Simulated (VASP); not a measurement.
# Y: pressure against volume scale, fitted and tested on a withheld row

System: Y, 2 Y in the cell, space group P6_3/mmc. From the study “A VASP study of Y (SCAN): structure first, properties next”.

Method: SCAN; plane waves and PAW (Y_sv) (VASP 6.6.1). Settings shared by all rows: PAW datasets (Y_sv), PAW release PBE 64, 7×7×4 k-mesh, ENCUT 400 eV, ISMEAR 1, SIGMA 0.2 eV. Spin-orbit coupling is left out; it would split some degenerate bands. The k-sampling is coarse for a metal, so the Fermi level, pressures and the shape of the cell carry errors. All values are for a static lattice at zero temperature.

Computed values, one withheld:

| volume scale | pressure (GPa) |
| --- | --- |
| 0.94 | 3.107 |
| 0.96 | 1.983 |
| 0.98 | 0.945 |
| 1 | 0.021 |
| 1.02 | ? |
| 1.04 | -1.537 |
| 1.06 | -2.236 |

Q: Fit the rows given and predict the pressure at volume scale = 1.02.

**Law.** The bulk modulus is B = −dP/d ln V, and it changes with volume, so the pressure is fitted as a parabola in u = ln(V/1). In symbols, P = c0 + c1 u + c2 u², with pressure in GPa.

**Fit.** Least squares on 6 rows gives c0 = 0.026611, c1 = -44.025 and c2 = 92.7069.

| volume scale | u | computed | fit | computed − fit |
| --- | --- | --- | --- | --- |
| 0.94 | -0.061875 | 3.107 | 3.1056 | 0.0014 |
| 0.96 | -0.040822 | 1.983 | 1.9783 | 0.0047 |
| 0.98 | -0.020203 | 0.945 | 0.9539 | -0.0089 |
| 1 | 0 | 0.021 | 0.0266 | -0.0056 |
| 1.04 | 0.039221 | -1.537 | -1.5575 | 0.0205 |
| 1.06 | 0.058269 | -2.236 | -2.2239 | -0.0121 |

At V = 1, where u = 0, the slope gives B = −dP/d ln V = 44 GPa. The fit crosses zero pressure at u = 6.0e-4, V = 1.001.

Shape and fractional positions are held, so this modulus can lie above that of a cell free to relax.

**Prediction.** At volume scale = 1.02, u = 0.019803, so the law predicts -0.8088 GPa. The computed value is -0.796 GPa, 0.0128 above the prediction (1.6 % of it). The row lies between fitted rows, so this is an interpolation. The miss is about equal to the rms residual of the fit, 0.0108.

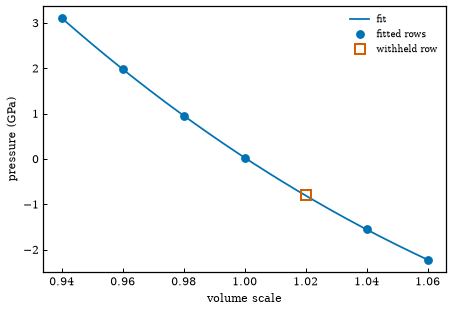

The rows, the fitted law and the withheld row.

Measured cost of this study's runs, whether or not they are used above (VASP, SCF, SCAN, Y, 2 atoms, k-mesh 7×7×4, cutoff 400 eV): 7 runs, 22 to 43 s each, on 2 MPI ranks of Intel Xeon 6975P-C (Granite Rapids), shared host.

[Hosts, paths, dates, database ids (printed as entryN), source tags and the programs' standing remarks are cut or masked in the printed files.]

[A measured line is paired with the nearest computed mode of its activity, which favours agreement.]

[In band tables of VASP the shares of atoms and orbitals are scaled to a sum of 1 inside the atoms' spheres.]
